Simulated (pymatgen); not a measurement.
# Site occupancy in a powder pattern: Sc for Ga in CsGa₃

CsGa₃ (space group I4̄m2, No. 119); a = 6.393 Å and c = 15.829 Å. Kinematic patterns for neutrons of 1.5402 Å, with 30 % of the Ga atoms replaced at random by Sc. Each pattern is scaled to its strongest line.

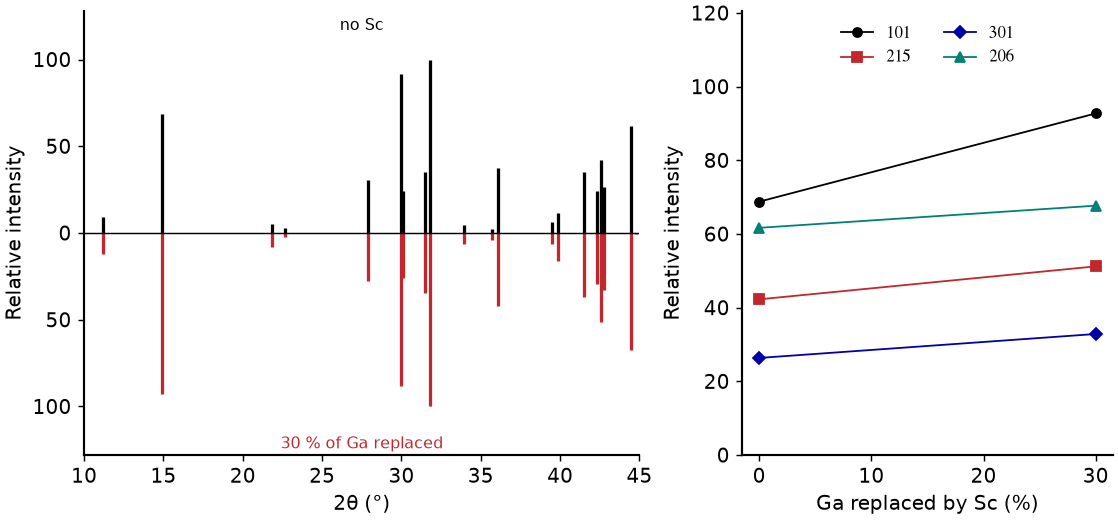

(101) at 14.93° changes most, from 69 % of the strongest line to 93 %. For neutrons Ga has a scattering length of 7.3 fm and Sc one of 12.3 fm, so the site's average goes to 8.8 fm. The cell was kept fixed, so the lines stay where they are; in a real solid solution the lattice constants would change too and shift them.

Values given without a source come from calculations.

Run times and hardware (pymatgen, neutron powder pattern, CsGa3): 2 runs, 1.5 to 1.6 s each, on 1 thread of Arm Neoverse V1, shared host.
